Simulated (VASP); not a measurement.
```cif
data_structure
_symmetry_space_group_name_H-M 'P 1'
_symmetry_Int_Tables_number 1
_cell_length_a 7.9280
_cell_length_b 7.9280
_cell_length_c 7.9280
_cell_angle_alpha 66.422
_cell_angle_beta 66.422
_cell_angle_gamma 66.422
_cell_volume 401.13
loop_
_atom_site_label
_atom_site_type_symbol
_atom_site_fract_x
_atom_site_fract_y
_atom_site_fract_z
_atom_site_occupancy
Mg1 Mg 0.83333 0.83333 0.83333 1
Mg2 Mg 0.55556 0.88889 0.22222 1
Mg3 Mg 0.27778 0.94444 0.61111 1
Mg4 Mg 0.94444 0.61111 0.27778 1
Mg5 Mg 0.66667 0.66667 0.66667 1
Mg6 Mg 0.38889 0.72222 0.05556 1
Mg7 Mg 0.11111 0.77778 0.44444 1
Mg8 Mg 0.77778 0.44444 0.11111 1
Mg9 Mg 0.50000 0.50000 0.50000 1
Mg10 Mg 0.22222 0.55556 0.88889 1
Mg11 Mg 0.88889 0.22222 0.55556 1
Mg12 Mg 0.61111 0.27778 0.94444 1
Mg13 Mg 0.33333 0.33333 0.33333 1
Mg14 Mg 0.05556 0.38889 0.72222 1
Mg15 Mg 0.72222 0.05556 0.38889 1
Mg16 Mg 0.44444 0.11111 0.77778 1
Mg17 Mg 0.16667 0.16667 0.16667 1
Mg18 Mg 0.00000 0.00000 0.00000 1
```

Space group Im-3m; a structure from a database of computed crystals, not necessarily the ambient phase.

The calculation used VASP, Kohn-Sham DFT of a periodic cell, PBE, VASP PAW PBE potentials, recommended.

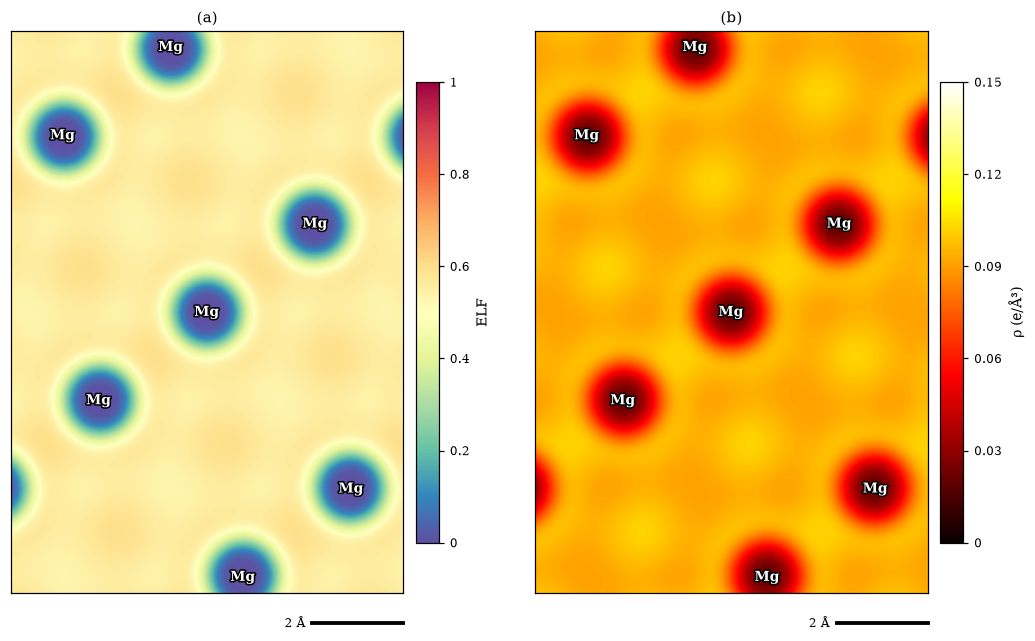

Mg. (a) electron localisation function; (b) valence pseudo-density on the (11̄0) plane of the calculation cell.

Core electrons are frozen (PAW), and the valence fields are smoothed inside the atomic spheres.

Q: What does the map show?

A: The section cuts through Mg sites. Mg–Mg (3.07 Å): ρ at the midpoint is about 0.1 e/Å³; the ELF reaches about 0.60 near the midpoint. Between the atoms the lowest density in this plane is 0.09 e/Å³.

The PBE single point behind this (18 atoms in its input) needed 34 s on one MPI rank of Intel Xeon 6975P-C (Granite Rapids). The command was `mpirun -np 1 vasp_std > vasp.out`. The host was shared with other jobs.
